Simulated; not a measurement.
# HfO2 (Fm-3m): a soft mode frozen in

Wanted: the energy along a soft mode of HfO2 (Fm-3m) and the structure at the end.

Main program and level: unnamed code; DFT PBEsol, scalar-relativistic, plane waves, PAW.

## 1. The structure

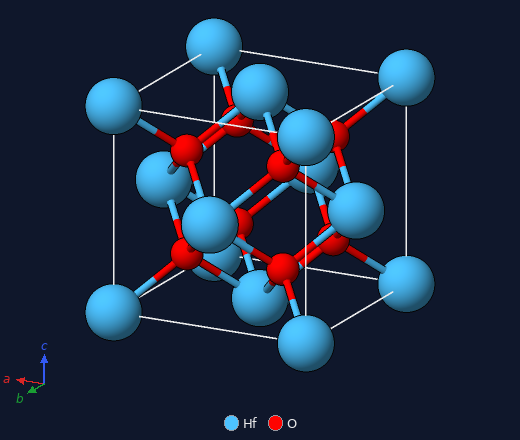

The starting structure, seen from a free direction (hafnium blue, oxygen red). This picture shows the conventional cell, with its axes. Some periodic images of atoms are drawn too.

## 2. Phonons on a q mesh

The cell comes from relaxations at this level that are not shown. Stability and thermal properties need the whole zone. Linear response on a 4×4×4 q mesh gives force constants as far as a supercell of that size would, and the tensors from the zone-centre run are typed in so that the long-range dipole term is interpolated apart.

Contents of input.yaml:

```yaml
crystal:
  lattice:
    - [0.0, 2.5218796294, 2.5218796294]
    - [2.5218796294, 0.0, 2.5218796294]
    - [2.5218796294, 2.5218796294, 0.0]
  atoms:
    - { symbol: Hf, position: [0.0, 0.0, 0.0] }
    - { symbol: O, position: [0.25, 0.25, 0.25] }
    - { symbol: O, position: [0.75, 0.75, 0.75] }
kpoints:
  mp_grid: { grid: [8, 8, 8] }
hamiltonian:
  xc: pbesol
scf:
  occupations: { method: fixed }
output:
  eigenvalues: true
phonons:
  method: dfpt
  qmesh: [4, 4, 4]
  temperatures: { t_max: 1000, t_step: 50 }
  qpath:
    path:
      - [[0.0, 0.0, 0.0], [0.5, 0.0, 0.5], [0.625, 0.25, 0.625]]
      - [[0.375, 0.375, 0.75], [0.0, 0.0, 0.0], [0.5, 0.5, 0.5], [0.5, 0.25, 0.75], [0.5, 0.0, 0.5]]
    npoints: 10
  non_analytic_term:
    high_frequency_dielectric_tensor: [[5.3783, 0.0, 0.0], [0.0, 5.3783, 0.0], [0.0, 0.0, 5.3783]]
    born_effective_charges:
      - { species: Hf, tensor: [[5.5615, 0.0, 0.0], [0.0, 5.5615, 0.0], [0.0, 0.0, 5.5615]] }
      - { species: O, tensor: [[-2.7808, 0.0, 0.0], [0.0, -2.7808, 0.0], [0.0, 0.0, -2.7808]] }
      - { species: O, tensor: [[-2.7808, 0.0, 0.0], [0.0, -2.7808, 0.0], [0.0, 0.0, -2.7808]] }
    source: "zone-centre run at this cell"
```

The run is started by

```console
> dft run input.yaml --threads 4 --pin off --max-ram 7168MiB --backend cpu --events-out ev --progress --plain --runs-dir out
```

Numbers of over 12 decimals in the logs are rounded to 6 here.

What it wrote:

```text
Warning: phonons: the dynamical matrix that this run interpolates holds no multipole term above the dipole-dipole one, and a site of this crystal is no centre of inversion, so its interpolated transverse optical and acoustic branches and sound speeds can stay off near Gamma, and the density of states and the thermodynamics with them. What a run solves at a wave vector of phonons.qpoints, Gamma apart, where the deck admits one, is free of this, and under fd what a larger phonons.supercell samples
Engine: dft, aarch64-unknown-linux-gnu
Pseudopotentials: kind: paw
Pseudopotential: Hf, paw, valence charge 26, recommended cutoff 420 eV (normal), Hf.paw
Pseudopotential: O, paw, valence charge 6, recommended cutoff 420 eV (normal), O.paw
Functional definition: PBEsol
  exchange = pbesol_x
  correlation = pbesol_c
Crystal: 3 atoms, lattice volume = 32.078 Å³
Basis set: ecut = 420 eV, 609 PW (Γ), exchange–correlation on 48×48×48 points (8 copies of the dense FFT grid, shifted against one another)
Bands: 23, of which v1, the nominal top of the filled ones, is band 19 counted from 1 (18 counted from 0)
Symmetry: 48 space group operations
k-points: 29 of 512
Non-local potential: Hf, projectors of the file, l = 0: 3, l = 1: 2, l = 2: 2, l = 3: 3
Non-local potential: O, projectors of the file, l = 0: 2, l = 1: 2, l = 2: 1
PAW form: soft (Blöchl's): semilocal exchange-correlation on the pseudo side does not see the compensation charge
PAW frozen core: Hf, regenerated for the run's functional, and the local potential with it (the file was generated under x = pbe(κ = 0.804, μ = 0.219515), c = pbe(β = 0.066725))
PAW frozen core: O, regenerated for the run's functional, and the local potential with it (the file was generated under x = pbe(κ = 0.804, μ = 0.219515), c = pbe(β = 0.066725))
PAW one-centre angular grid: Hf, 590 points (default); XC on 64 Gauss nodes
PAW one-centre angular grid: O, 110 points (default); XC on 64 Gauss nodes
Initial density: superposition of atomic densities (neutral atoms: chi_scale 0, normalization atom), corrected by the library's trained network
Initial wavefunctions: pseudopotential atomic-orbital guess
Functional: x = pbesol(κ = 0.804, μ = 0.123457), c = pbesol(β = 0.046)
SCF iter   1: F=—  HF=-16725.091933 eV  |F-HF|=—  |Δ(HF+E_count)|=         —  Δρ=1.70e-2  dr2=7.29e-2  ethr=1.77e-3  ⟨swp⟩=4.0  Hψ=2191  notcnv=0  defer=56
preconditioner: auto → none  [insulator: Δε(μ)=3.492 eV  Ē_g=18.200 eV  n_scr=14 (ndim 8)  ℏωp=39.3 eV  f_vac=0.061  ε∞_Penn≈5.7]
SCF iter   2: F=—  HF=-16725.080613 eV  |F-HF|=—  |Δ(HF+E_count)|=   1.13e-2  Δρ=1.02e-2  dr2=2.73e-2  ethr=1.92e-4  ⟨swp⟩=2.0  Hψ=1389  notcnv=0  defer=58
SCF iter   3: F=—  HF=-16725.073147 eV  |F-HF|=—  |Δ(HF+E_count)|=   7.47e-3  Δρ=1.34e-3  dr2=2.36e-4  ethr=7.19e-5  ⟨swp⟩=2.0  Hψ=1124  notcnv=0  defer=58
SCF iter   4: F=—  HF=-16725.073241 eV  |F-HF|=—  |Δ(HF+E_count)|=   9.39e-5  Δρ=5.36e-4  dr2=2.79e-5  ethr=6.21e-7  ⟨swp⟩=2.6  Hψ=1210  notcnv=0  defer=57
SCF iter   5: F=—  HF=-16725.073270 eV  |F-HF|=—  |Δ(HF+E_count)|=   2.87e-5  Δρ=1.21e-4  dr2=1.42e-6  ethr=7.33e-8  ⟨swp⟩=2.6  Hψ=1245  notcnv=0
SCF iter   6: F=—  HF=-16725.073272 eV  |F-HF|=—  |Δ(HF+E_count)|=   2.16e-6  Δρ=7.38e-6  dr2=7.93e-9  ethr=3.74e-9  ⟨swp⟩=2.3  Hψ=1093  notcnv=0
SCF iter   7: F=—  HF=-16725.073272 eV  |F-HF|=—  |Δ(HF+E_count)|=   6.18e-9  Δρ=6.56e-7  dr2=7.31e-11  ethr=2.09e-11  ⟨swp⟩=2.0  Hψ=1185  notcnv=0
SCF iter   8: F=-16725.073272 eV  HF=-16725.073272 eV  |F-HF|=3.64e-12  |Δ(HF+E_count)|=  1.53e-10  Δρ=8.58e-8  dr2=1.30e-12  ethr=1.00e-12  ⟨swp⟩=7.2  Hψ=3722  notcnv=0
SCF 1 converged in 8 iterations: F = -16725.073272 eV  dr2 = 1.30e-12
  greatest PAW one-centre occupation: 0.999 electrons in one spin orbital (limit 2), on the Hf atom at site 0 (counted from 0), in its partial waves of l = 3
NSCF: frozen V_eff on 29 k-points
NSCF: frozen V_eff on 59 k-points
DFPT response loops at q = (0, 0, 0) (fractional): preconditioner auto → none (the input reference at scf.mixing.eps_inf says where Resta's filter doesn't serve); β = 0.50; Broyden in place of MSR1
NSCF: frozen V_eff on 576 k-points
DFPT response loops at q = (0, 0, 0.25) (fractional): mixed as the last ones told, above
NSCF: frozen V_eff on 300 k-points
DFPT response loops at q = (0, 0, -0.5) (fractional): preconditioner auto → Resta (q_TF=auto, 2.806 Å⁻¹)  ε∞=4.0 (no band partly filled); β = 1.00, the filter's whole step (`scf.mixing.beta` (0.50) is not read by the response loops at its default; to damp them type it under 1.00, their step now; it binds the ground state too); Broyden in place of MSR1
NSCF: frozen V_eff on 328 k-points
DFPT response loops at q = (0, 0.25, 0.25) (fractional): preconditioner auto → none (the input reference at scf.mixing.eps_inf says where Resta's filter doesn't serve); β = 0.50; Broyden in place of MSR1
NSCF: frozen V_eff on 1024 k-points
DFPT response loops at q = (0, 0.25, -0.5) (fractional): preconditioner auto → Resta (q_TF=auto, 2.806 Å⁻¹)  ε∞=4.0 (no band partly filled); β = 1.00, the filter's whole step (`scf.mixing.beta` (0.50) is not read by the response loops at its default; to damp them type it under 1.00, their step now; it binds the ground state too); Broyden in place of MSR1
NSCF: frozen V_eff on 576 k-points
DFPT response loops at q = (0, 0.25, -0.25) (fractional): preconditioner auto → none (the input reference at scf.mixing.eps_inf says where Resta's filter doesn't serve); β = 0.50; Broyden in place of MSR1
NSCF: frozen V_eff on 190 k-points
DFPT response loops at q = (0, -0.5, -0.5) (fractional): preconditioner auto → Resta (q_TF=auto, 2.806 Å⁻¹)  ε∞=4.0 (no band partly filled); β = 1.00, the filter's whole step (`scf.mixing.beta` (0.50) is not read by the response loops at its default; to damp them type it under 1.00, their step now; it binds the ground state too); Broyden in place of MSR1
NSCF: frozen V_eff on 328 k-points
DFPT response loops at q = (0.25, -0.5, -0.25) (fractional): preconditioner auto → none (the input reference at scf.mixing.eps_inf says where Resta's filter doesn't serve); β = 0.50; Broyden in place of MSR1
SCF converged after 8 iterations
Free energy (F): -16725.073272 eV
Harris-Foulkes:  -16725.073272 eV  (|F-HF|=3.64e-12)
Internal energy: -16725.073272 eV  (E = F + TS)
E sigma→0 (E₀):  -16725.073272 eV
Fermi energy:    16.227224 eV
--- Per-component energies (eV) ---
  E_band       = 61.701174
  E_kinetic    = 771.867800
  E_local      = -5694.258633  (includes V_loc(G=0)·N_el)
  E_nonlocal   = -1140.844326
  E_hartree    = 2613.398534
  E_xc         = -443.743998
  E_vxc        = -453.549919  (∫ρ·V_xc dr)
  E_paw        = -7111.019998  (= ΣΔE_a)
  E_vpaw       = 1351.684152  (= ΣTr[D̂ρ^β])
  E_aug_tail   = 0.004965  (compensation charges beyond the density's cutoff)
  E_ewald      = -5721.799284
  E_core_change = 1.321667  (= ΣΔE_core)
  E_smearing   = -0.000000  (= −TS)
  E_closure    = 0.000000  (closes the sum)
  Σ components = -16725.073272   (vs F -16725.073272, Δ=0.00e0)
--- Band table (eV; the first three rows and the last of 29) ---
  k-point 0: bands = [... 15 lower, 10.6740, 15.5938, 15.5938, 15.5938, 20.0339, 20.0339, 21.9392, 26.8378]
  k-point 1: bands = [... 15 lower, 11.1271, 15.1218, 15.2915, 15.2915, 20.3410, 20.3410, 22.5538, 26.0915]
  k-point 2: bands = [... 15 lower, 12.1560, 14.1869, 14.7523, 14.7523, 20.7952, 20.7952, 23.1946, 25.5252]
  k-point 28: bands = [... 15 lower, 13.5694, 13.5694, 14.7384, 16.0126, 20.9981, 21.3643, 23.3916, 23.3916]
--- Phonons (Γ-DFPT): 2 representative perturbations + reference (Σ response iterations 7) ---
  ASR residual: 1.651e-5 → 0.000e0 eV/Å²; symmetrization residual: 2.239e-6 eV/Å²
  ASR residual per site (eV/Å²): 6.96e-9 1.65e-5 1.65e-5
  Γ frequencies (cm⁻¹): 0.00 0.00 0.00 236.00 236.00 236.00 579.97 579.97 579.97
--- Phonons (arbitrary-q DFPT): 8 irreducible q on the 4×4×4 mesh ---
  q = [0.0000, 0.0000, 0.0000] (star 1, of the zone-centre solve; hermiticity 3.97e-7, symmetrization 6.72e-13): -0.00 -0.00 0.00 236.00 236.00 236.00 579.97 579.97 579.97
  q = [0.0000, 0.0000, 0.2500] (star 8, 2 solved perturbations on 288 of 512 k-point pairs; hermiticity 4.74e-8, symmetrization 6.17e-9): 77.01 77.01 146.55 320.01 320.01 537.30 555.28 555.28 605.56
  q = [0.0000, 0.0000, -0.5000] (star 4, 2 solved perturbations on 150 of 512 k-point pairs; hermiticity 4.98e-6, symmetrization 4.88e-6): 88.23 88.23 192.81 402.83 402.83 499.66 515.57 515.57 588.64
  q = [0.0000, 0.2500, 0.2500] (star 6, 4 solved perturbations in 528 linear systems a pass and spin channel, the states on 164 of 512 k-point pairs; hermiticity 5.69e-8, symmetrization 4.46e-8): 75.53 75.53 197.27 251.46 251.46 432.53 574.52 574.52 653.66
  q = [0.0000, 0.2500, -0.5000] (star 24, 4 solved perturbations in 1600 linear systems a pass and spin channel, the states on 512 of 512 k-point pairs; hermiticity 4.03e-8, symmetrization 1.75e-8): 91.90 124.39 190.61 264.89 343.83 350.73 542.81 567.82 654.97
  q = [0.0000, 0.2500, -0.2500] (star 12, 4 solved perturbations in 904 linear systems a pass and spin channel, the states on 288 of 512 k-point pairs; hermiticity 7.30e-6, symmetrization 3.65e-6): 89.22 118.38 190.36 220.20 424.45 455.21 477.73 583.43 629.74
  q = [0.0000, -0.5000, -0.5000] (star 3, 4 solved perturbations in 308 linear systems a pass and spin channel, the states on 95 of 512 k-point pairs; hermiticity 1.56e-7, symmetrization 8.56e-8): -221.02 96.54 96.54 254.56 307.63 307.63 560.30 560.30 690.90
  q = [0.2500, -0.5000, -0.2500] (star 6, 4 solved perturbations in 502 linear systems a pass and spin channel, the states on 164 of 512 k-point pairs; hermiticity 6.62e-6, symmetrization 3.17e-6): -33.43 100.05 185.85 185.85 238.44 463.87 463.87 601.72 663.93
  sum rule: each row above includes the acoustic sum rule's correction from the zone centre's row sums; it moved no ω² by more than (0.53 cm⁻¹)²
  mesh force constants: q→R imaginary residual 5.83e-18; ASR residual 1.651e-5 → 0.000e0 eV/Å²; symmetrization residual 1.954e-14 eV/Å²
  interpolated dispersion: 63 rows × 9 modes
  density of states and harmonic sums: on the 24×24×24 q-mesh, interpolated from the force constants of a 4×4×4 supercell (with the dipole–dipole term of supplied tensors)
  largest difference from the sums on the solved wave vectors: F 2.15e-2 eV, S 2.86e-5 and C_V 7.74e-6 eV/K
  zero-point energy: 0.193277 eV/cell   skipped modes (ω ≤ 0): 54, of them read as no rigid motion or as one in doubt: 51 (1.057e-1 modes/cell left out, lowest -221.02 cm⁻¹)   left out of the sums: 1.18e-2 of the cell's modes: C_V's classical limit lies that fraction below 3 k_B per atom; for a crystal, a wire or a layer, F and S can be off by more, and a phonons.interpolated_qmesh denser along its periods is the remedy for the sampling
```

Wall time 1.9 min (4 threads of Arm Neoverse V1, shared host); peak memory 1.3 GiB.

Reading the cycles: dr2 is the Hartree energy of the density residual (eV), the measure of convergence; HF is the Harris–Foulkes estimate of the energy, which meets the free energy F at convergence.

This step gave:

| Item | Value |
| --- | --- |
| gap on the k-mesh | 3.688 eV |
| volume per atom | 10.69 Å³ |
| sum-rule residual before enforcement | 1.65e-5 eV/Å² |
| lowest frequency on the path | -221.0 cm⁻¹ |
| point group | m-3m |
| highest frequency on the path or at a solved wavevector | 690.9 cm⁻¹ |
| highest optical mode at the zone centre (no LO-TO term) | 580.0 cm⁻¹ |
| lowest optical zone-centre mode | 236 cm⁻¹ |
| lowest mode on the q mesh (acoustic modes at Γ apart) | -221.0 cm⁻¹ |

Frequencies (cm⁻¹) solved at each irreducible wavevector; negative means imaginary. Frequencies by wavevector, by row:

| q in reciprocal lattice units | star | mode 1 | mode 2 | mode 3 | mode 4 | mode 5 | mode 6 | mode 7 | mode 8 | mode 9 |
| --- | --- | --- | --- | --- | --- | --- | --- | --- | --- | --- |
| 0 0 0 | 1 | 0 | 0 | 0 | 236 | 236 | 236 | 580 | 580 | 580 |
| 0 0 0.25 | 8 | 77 | 77 | 146.6 | 320 | 320 | 537.3 | 555.3 | 555.3 | 605.6 |
| 0 0 -0.5 | 4 | 88.2 | 88.2 | 192.8 | 402.8 | 402.8 | 499.7 | 515.6 | 515.6 | 588.6 |
| 0 0.25 0.25 | 6 | 75.5 | 75.5 | 197.3 | 251.5 | 251.5 | 432.5 | 574.5 | 574.5 | 653.7 |
| 0 0.25 -0.5 | 24 | 91.9 | 124.4 | 190.6 | 264.9 | 343.8 | 350.7 | 542.8 | 567.8 | 655 |
| 0 0.25 -0.25 | 12 | 89.2 | 118.4 | 190.4 | 220.2 | 424.4 | 455.2 | 477.7 | 583.4 | 629.7 |
| 0 -0.5 -0.5 | 3 | -221 | 96.5 | 96.5 | 254.6 | 307.6 | 307.6 | 560.3 | 560.3 | 690.9 |
| 0.25 -0.5 -0.25 | 6 | -33.4 | 100 | 185.8 | 185.8 | 238.4 | 463.9 | 463.9 | 601.7 | 663.9 |

Interpolated from a 4×4×4 q mesh, with the LO-TO term (at Γ the limit along the path; where Γ stands inside the path, tables give the limit on arrival). Phonon branches along the path, in cm⁻¹:

| point | branch 1 | branch 2 | branch 3 | branch 4 | branch 5 | branch 6 | branch 7 | branch 8 | branch 9 |
| --- | --- | --- | --- | --- | --- | --- | --- | --- | --- |
| Γ | 0 | 0 | 0 | 236 | 236 | 580 | 580 | 580 | 617 |
| X | -221 | 96 | 96 | 255 | 308 | 308 | 560 | 560 | 691 |
| U | -89 | 92 | 151 | 213 | 329 | 370 | 535 | 571 | 671 |
| jump to K | -89 | 92 | 151 | 213 | 329 | 370 | 535 | 571 | 671 |
| Γ | 0 | 0 | 0 | 236 | 236 | 580 | 580 | 580 | 617 |
| L | 88 | 88 | 193 | 403 | 403 | 500 | 516 | 516 | 589 |
| W | -33 | 100 | 186 | 186 | 238 | 464 | 464 | 602 | 664 |
| X | -221 | 96 | 96 | 255 | 308 | 308 | 560 | 560 | 691 |

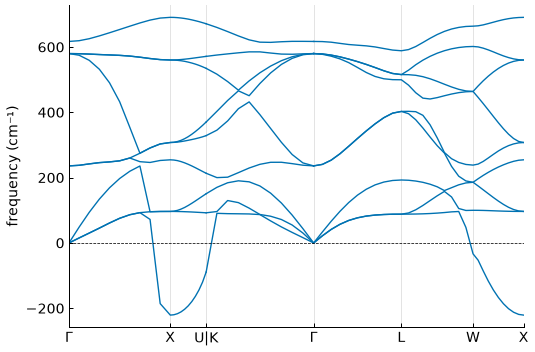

Phonon branches along the path.

Symmetry leaves 8 wavevectors to solve. The lowest mode among them, the acoustic zeros apart, lies at q = (0, -0.5, -0.5) and is imaginary, 221.0i cm⁻¹, so the energy falls along it.

(Continued in part 2 of 2.)

[Logs are printed without paths, hosts, clocks, repeated set-up lines and the standing remarks that a program may print on its own settings, such as how far it seeks lower states.]

[Hosts, paths, dates, database ids (printed as entryN), source tags and the programs' standing remarks are cut or masked in the printed files.]
